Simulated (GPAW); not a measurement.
# The L₃ absorption edge of Ag

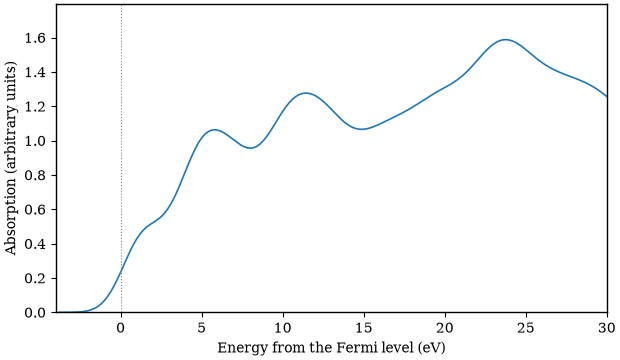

Ag in the hexagonal space group P6₃/mmc; a = 2.930 Å and c = 4.790 Å. Nearest to the absorbing atom are 12 Ag at 2.93 Å. GPAW gave the spectrum, with LDA and dipole transitions into the empty bands. One of the 8 atoms of the repeated cell carries a core hole, and the excited electron sits in the lowest empty state. The lines are broadened by a Gaussian of 2.4 eV full width that widens to 3.5 eV at 25 eV.

From a 2p level the dipole rule allows empty d and s states of the Ag atom; the d states dominate as a rule. The strongest maximum lies 23.8 eV above the Fermi level; further maxima stand at 5.8 eV and 11.4 eV. It climbs through half its greatest height at 3.9 eV. The L₂ edge, which follows at higher energy, isn't included. The cell is small for a core hole: its images are 5.6 Å away. This is not the usual form of Ag, which has the space group Fm3̄m.

Values given without a source come from calculations.

What the underlying runs cost (GPAW, LDA, Ag, cutoff 430 eV), all on 4 MPI ranks of Intel Xeon 6975P-C (Granite Rapids), shared host:

| run | atoms | k-mesh | spectrum's k-mesh | empty bands | core hole | wall time |
| --- | --- | --- | --- | --- | --- | --- |
| SCF | 2 | 10×10×5 | – | – | – | 7.2 s |
| core-level spectrum | 8 | 6×6×6 | 6×6×6 | 88 | XCH | 3.3 min |
